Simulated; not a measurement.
# The two refractive indices of TiO₂

Rutile (TiO₂), space group P4₂/mnm (No. 136), a = 4.592 Å and c = 2.957 Å. The program computed the response with r²SCAN, from independent transitions between the bands, on a mesh of 6 × 6 × 8 k-points.

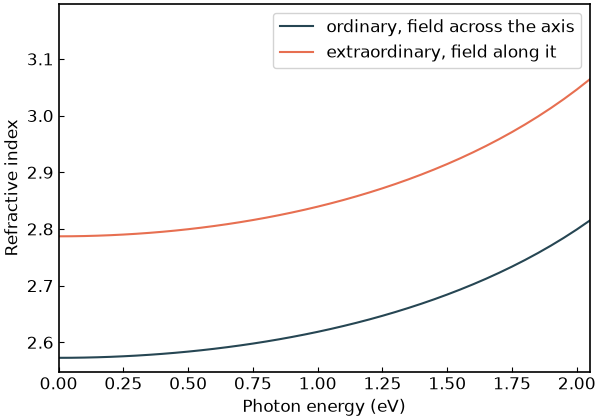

```
photon energy (eV)  ordinary  extraordinary  difference
                 0     2.573          2.787       0.214
                 1     2.619          2.839       0.220
```

In this calculation the crystal is optically positive below the gap: light polarised along the optic axis sees the higher index, and the difference far below the gap is 0.214. At 2.0 eV, just below the smallest vertical gap on the mesh of 2.23 eV, it is 0.247. Local fields are left out. They act differently on the two directions and can change the difference.

Weak waves in the curves can still stem from the k-mesh. Excitons, which would raise the index near the gap, are left out. r²SCAN as a rule gives too small a gap, and with it too large a refractive index.

Cost of the run (SCF and optical response, r2SCAN, TiO2, 6 atoms, k-mesh 5×5×8, cutoff 500 eV, dense mesh 6×6×8): 48 s of wall time on 4 threads of Arm Neoverse V1, shared host.
